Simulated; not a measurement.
**Sr2MgIrO6 and its Mg-free host: average intercalation voltage from a Python script**

A script is to give an average intercalation voltage; the system is Sr2MgIrO6 and its Mg-free host.

Computed with an electronic-structure code through its Python package. Level of theory: DFT LDA, plane waves, PAW.

## Step 1: The system

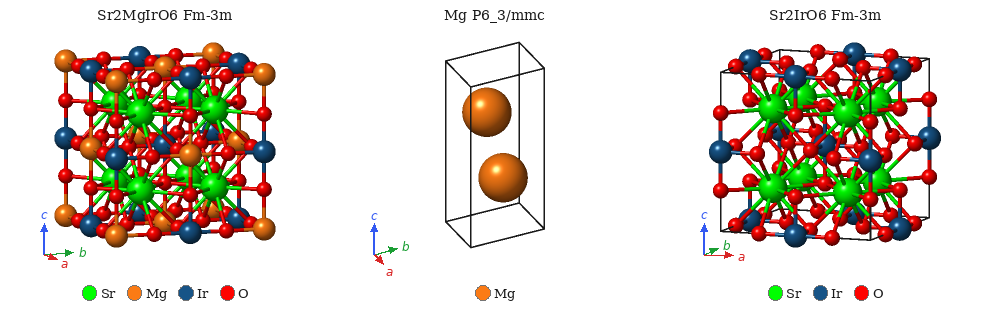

The starting structures, one conventional cell each, each at its own scale.

No structure file is read: the coordinates are typed or built in the script.

## Step 2: The code

Input file sr2mgiro6_voltage.py:

```python
'''Removing Mg from Sr2MgIrO6: voltage and change of volume, after relaxing atoms and volume at fixed cell shape.'''

from collections import Counter
import warnings

import dft as az
from ase.data import atomic_masses, atomic_numbers
import numpy as np

POLARISED = {'Sr2IrO6', 'Sr2MgIrO6'}


def solve(name, crystal):
    calc = crystal.calculation()
    calc = calc.scf(tolerance=1e-05, max_iterations=200).mixing('broyden')
    calc = calc.functional('lda')
    calc = calc.basis(460)
    calc = calc.kpoints(spacing=0.26)
    calc = calc.occupations('fermi_dirac', width=0.1).band_table()
    if name in POLARISED:
        calc = calc.spin('collinear')
    calc = calc.relax(force_tolerance=0.02, max_steps=60, fix_cell=['shape'])
    return calc.run(threads=1)


def counts(outcome):
    return Counter(site.symbol for site in outcome.lattice.sites)


def gap_ev(outcome):
    # nan where the run reports no band edges: a metal, overlapping bands, or a gap that is small against the smearing
    edges = outcome.report.get('band_edges_ev')
    return edges[1] - edges[0] if edges else float('nan')

warnings.simplefilter('ignore')

phases = {}
sr2mgiro6 = (
    az.Lattice.fcc(7.972986)
    .space_group(225)
    .atom('Sr', (0.25, 0.25, 0.75))
    .atom('Mg', (0.0, 0.0, 0.0))
    .atom('Ir', (0.5, 0.0, 0.0))
    .atom('O', (0.0, 0.0, 0.743828))
    .primitive()
    .moments(Ir=0.5)
)
phases['Sr2MgIrO6'] = sr2mgiro6
mg = (
    az.Lattice.from_parameters(3.2093, 3.2093, 5.2103, alpha=90, beta=90, gamma=120)
    .space_group(194)
    .atom('Mg', (1 / 3, 2 / 3, 0.25))
)
phases['Mg'] = mg
# empty the sites of the mobile ion
host = phases['Sr2MgIrO6'].resolved()
for site in phases['Sr2MgIrO6'].resolved().sites:
    if site.symbol == 'Mg':
        host = host.vacancy('Mg', at=site.position)
phases['Sr2IrO6'] = host.resolved()

done = {}
for name, crystal in phases.items():
    done[name] = solve(name, crystal)
    print(f'{name}: {done[name].report["energy_sigma0_ev"]:.4f} eV, {len(done[name].lattice.sites)} atoms')

full, empty, metal = done['Sr2MgIrO6'], done['Sr2IrO6'], done['Mg']
n = counts(full)['Mg']
reaction = full.report['energy_sigma0_ev'] - empty.report['energy_sigma0_ev'] - n * metal.report['energy_sigma0_ev'] / len(metal.lattice.sites)
voltage = -reaction / (2 * n)
v_full, v_empty = (abs(np.linalg.det(o.lattice.cell_ang)) for o in (full, empty))
print(f'average voltage {voltage:.3f} V for {n} Mg per cell')
print(f'cell volume {v_empty:.2f} -> {v_full:.2f} A^3 on insertion ({100 * (v_full / v_empty - 1):+.1f} %)')
mass = sum(k * atomic_masses[atomic_numbers[e]] for e, k in counts(full).items())
capacity = 26801 * 2 * n / mass
print(f'capacity {capacity:.0f} mAh/g of the full compound, energy {capacity * voltage:.0f} Wh/kg')
```

## Step 3: The input behind the calls

The package turns the script's settings into the engine's input (first run):

```yaml
crystal:
  lattice:
    bravais: fcc
    a: 7.972986
  space_group: 225
  atoms:
    - { symbol: Sr, position: [0.25, 0.25, 0.75] }
    - { symbol: Mg, position: [0.0, 0.0, 0.0] }
    - { symbol: Ir, position: [0.5, 0.0, 0.0] }
    - { symbol: O, position: [0.0, 0.0, 0.743828] }
  reduce_to_primitive: true
basis:
  ecutwfc: 460.0
kpoints:
  mp_grid:
    kspacing: 0.26
hamiltonian:
  xc: lda
magnetization:
  spin_polarized: true
  per_species:
    Ir: 0.5
scf:
  max_iter: 200
  convergence:
    dr2_threshold: 1.0e-05
  mixing:
    algorithm: broyden
  occupations:
    method: fermi_dirac
    width: 0.1
relax:
  f_tol: 0.02
  max_steps: 60
  cell:
    fix: [shape]
output:
  eigenvalues: true
```

## Step 4: Launch

On the command line:

```sh
python sr2mgiro6_voltage.py
```

Log:

```text
Sr2MgIrO6: -23792.1678 eV, 10 atoms
Mg: -3803.1997 eV, 2 atoms
Sr2IrO6: -21883.0554 eV, 9 atoms
average voltage 3.756 V for 1 Mg per cell
cell volume 111.75 -> 116.48 A^3 on insertion (+4.2 %)
capacity 110 mAh/g of the full compound, energy 413 Wh/kg
```

It took 5.4 min on 1 thread of Arm Neoverse V1, shared host; peak memory 0.61 GiB.

## Step 5: Inputs of later runs

The engine's inputs for the other runs:

Run 2, against run 1:

```diff
@@ -3,3 +3,7 @@
-    bravais: fcc
-    a: 7.972986
-  space_group: 225
+    a: 3.2093
+    b: 3.2093
+    c: 5.2103
+    alpha: 90.0
+    beta: 90.0
+    gamma: 120.0
+  space_group: 194
@@ -7,5 +11 @@
-    - { symbol: Sr, position: [0.25, 0.25, 0.75] }
-    - { symbol: Mg, position: [0.0, 0.0, 0.0] }
-    - { symbol: Ir, position: [0.5, 0.0, 0.0] }
-    - { symbol: O, position: [0.0, 0.0, 0.743828] }
-  reduce_to_primitive: true
+    - { symbol: Mg, position: [0.3333333333333333, 0.6666666666666666, 0.25] }
@@ -19,4 +18,0 @@
-magnetization:
-  spin_polarized: true
-  per_species:
-    Ir: 0.5
```

Run 3, against run 1:

```diff
@@ -3,3 +3,3 @@
-    bravais: fcc
-    a: 7.972986
-  space_group: 225
+    - [4.882045892273329e-16, 3.9864930000000003, 3.986493]
+    - [3.9864930000000003, 2.4410229461366646e-16, 3.986493]
+    - [3.9864930000000003, 3.986493, 0.0]
@@ -7,5 +7,13 @@
-    - { symbol: Sr, position: [0.25, 0.25, 0.75] }
-    - { symbol: Mg, position: [0.0, 0.0, 0.0] }
-    - { symbol: Ir, position: [0.5, 0.0, 0.0] }
-    - { symbol: O, position: [0.0, 0.0, 0.743828] }
-  reduce_to_primitive: true
+    - { symbol: Sr, position: [0.75, 0.75, 0.75] }
+    - { symbol: Sr, position: [0.25, 0.25, 0.25] }
+    - { symbol: Ir, position: [0.5, 0.5, 0.5] }
+    - { symbol: O, position: [0.743828, 0.743828, 0.25617199999999996] }
+    - { symbol: O, position: [0.25617199999999996, 0.25617199999999996, 0.743828] }
+    - { symbol: O, position: [0.7438280000000002, 0.25617199999999984, 0.7438280000000002] }
+    - { symbol: O, position: [0.25617199999999996, 0.743828, 0.25617199999999996] }
+    - { symbol: O, position: [0.25617199999999984, 0.7438280000000002, 0.7438280000000002] }
+    - { symbol: O, position: [0.743828, 0.25617199999999996, 0.25617199999999996] }
+  conventional_axes:
+    - [-1, 1, 1]
+    - [1, -1, 1]
+    - [1, 1, -1]
```

## Step 6: The engine's runs

One row for each of the 3 runs:

```tsv
run	system	space group at the end	spin polarised	energy (eV/atom)	final volume (Å³/atom)	pressure (GPa)	SCF cycles in all	CPU time (s)
1	Sr2MgIrO6 (10 atoms)	Fm-3m	yes	-2379.2168	11.65	-0.02	86	170
2	Mg (2 atoms)	P6_3/mmc	not set	-1901.5998	21.63	0.00	13	5.7
3	Sr2IrO6 (9 atoms)	Fm-3m	yes	-2431.4506	12.42	0.00	88	150
```

Energies are extrapolated to zero smearing width, as in the script. Totals carry meaning only in balanced differences at one level of theory.

## Step 7: Path of the relaxation of run 1

Relaxation path:

| step | energy from step 1 (eV/cell) | largest force component (eV/Å) | pressure (GPa) | volume (Å³) |
| --- | --- | --- | --- | --- |
| 1 | 0.0000 | 0.5560 | -12.18 | 126.71 |
| 2 | -0.3929 | 0.3795 | -0.68 | 117.78 |
| 3 | -0.4112 | 0.0388 | 0.11 | 116.54 |
| 4 | -0.4113 | 0.0027 | -0.02 | 116.56 |
| 5 | -0.4053 | 0.0015 | -0.14 | 116.56 |
| 6 | -0.4054 | 0.0001 | -0.02 | 116.48 |
| 7 | -0.4054 | 0.0001 | -0.02 | 116.48 |

Step 1 is the start. Steps 5, 7 each repeat the geometry before them on a plane-wave basis chosen anew, so the energy can jump there without any move.

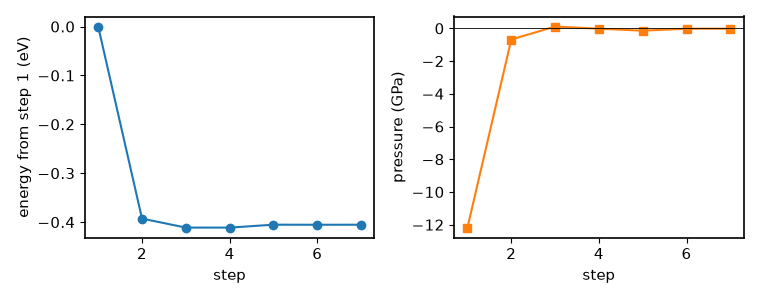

Energy and pressure along the relaxation.

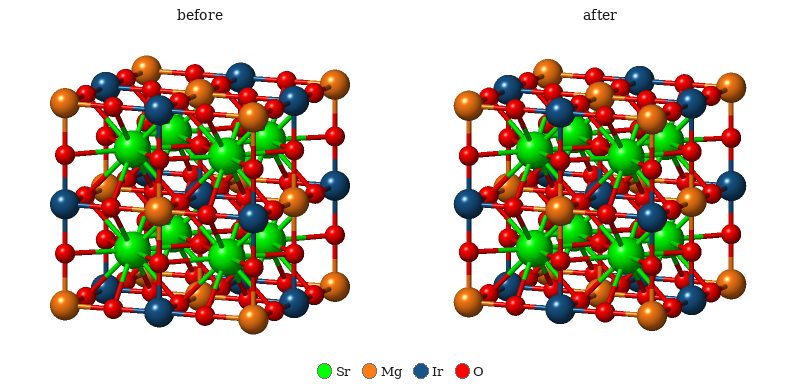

Before and after, at one scale.

Lengths and angles in the start's conventional setting:

|  | before | after | change |
| --- | --- | --- | --- |
| a (Å) | 7.973 | 7.752 | -2.8 % |
| b (Å) | 7.973 | 7.752 | -2.8 % |
| c (Å) | 7.973 | 7.752 | -2.8 % |
| volume (Å³/atom) | 12.67 | 11.65 | -8.1 % |
| shortest distance (Å) | 1.944 | 1.899 | -2.3 % |
| space group (0.01 Å) | Fm-3m | Fm-3m | same |

Forces and stress were held to the start's 48 operations: a distortion of lower symmetry was not tested.

## Step 8: How the relaxation of run 2 went

Relaxation path:

| step | E - E(step 1) (eV/cell) | largest force component (eV/Å) | pressure (GPa) | volume (Å³) |
| --- | --- | --- | --- | --- |
| 1 | 0.0000 | 0.0000 | -2.46 | 46.47 |
| 2 | -0.0250 | 0.0000 | -0.60 | 43.93 |
| 3 | -0.0263 | 0.0000 | 0.07 | 43.17 |
| 4 | -0.0263 | 0.0000 | 0.00 | 43.25 |
| 5 | -0.0262 | 0.0000 | 0.00 | 43.25 |

Step 1 is the start. Step 5 repeats the geometry before it on a plane-wave basis chosen anew for that cell, so its energy need not be comparable with the rows above.

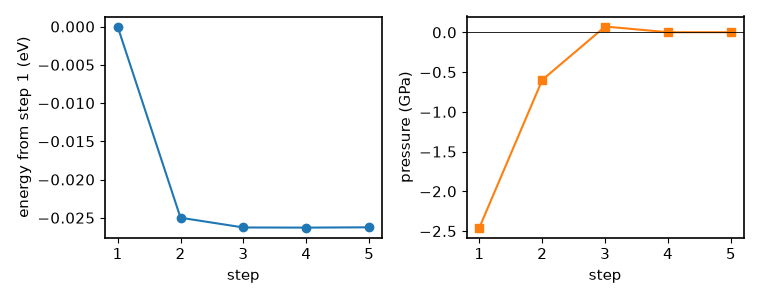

Energy and pressure along the relaxation.

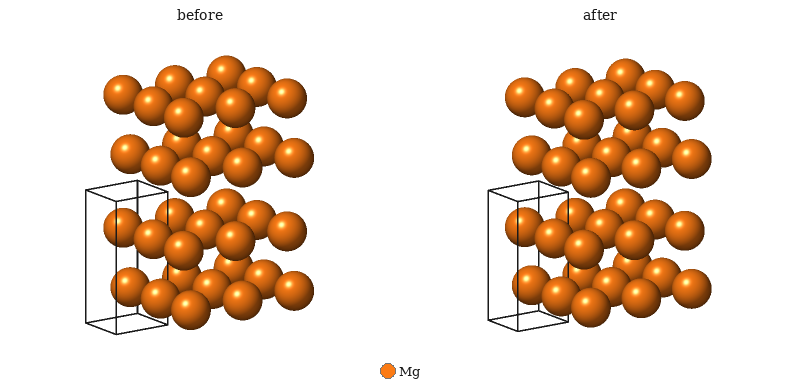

Before and after, at one scale.

|  | before | after | change |
| --- | --- | --- | --- |
| a (Å) | 3.209 | 3.133 | -2.4 % |
| b (Å) | 3.209 | 3.133 | -2.4 % |
| c (Å) | 5.210 | 5.087 | -2.4 % |
| volume (Å³/atom) | 23.24 | 21.63 | -6.9 % |
| shortest distance (Å) | 3.197 | 3.121 | -2.4 % |
| space group (0.01 Å) | P6_3/mmc | P6_3/mmc | same |

Forces and stress were held to the start's 24 operations: a distortion of lower symmetry was not tested.

## Step 9: Outcome

| quantity | value |
| --- | --- |
| average voltage | 3.756 V |
| capacity | 110 mAh/g |
| runs compared | 3 |

In words: The voltage is an average between the two end compositions, without entropy or volume terms. The average voltage against Mg metal is 3.756 V for 1 Mg a cell, and insertion changes the volume by +4.2 % with the cell's shape held. In run 1, the volume shrank by 8.1 % over 4 moves, and the space group stayed Fm-3m. In run 2, over 3 moves the cell shrank by 6.9 % in volume, and the space group stayed P6_3/mmc. The SCF didn't keep the moments it started from (some shrank, vanished or turned); what is printed is the state reached. For the metals among these cells the mesh is coarse, so their volumes and pressures are rough. The program warned that this SCF threshold is loose for forces or stresses. Atoms and volume are relaxed with the cell's shape held, which in cells of lower than cubic symmetry can hide stresses and shift volumes. Spin-orbit coupling, which matters for elements this heavy, is left out. The emptied host keeps the framework's symmetry and may not be a stable phase; the voltage is an average over full removal at zero temperature. Mesh, spin state and self-interaction can shift such a voltage by tenths of a volt. It is a formal energy of removing every such ion; where the cations can't give all the electrons, the anions are oxidised, and no electrode works so. The starting moments were not kept in at least one run, so it stands on a weaker or other magnetic state than the one typed. Whether this is the phase that is stable at ambient conditions was not tested.
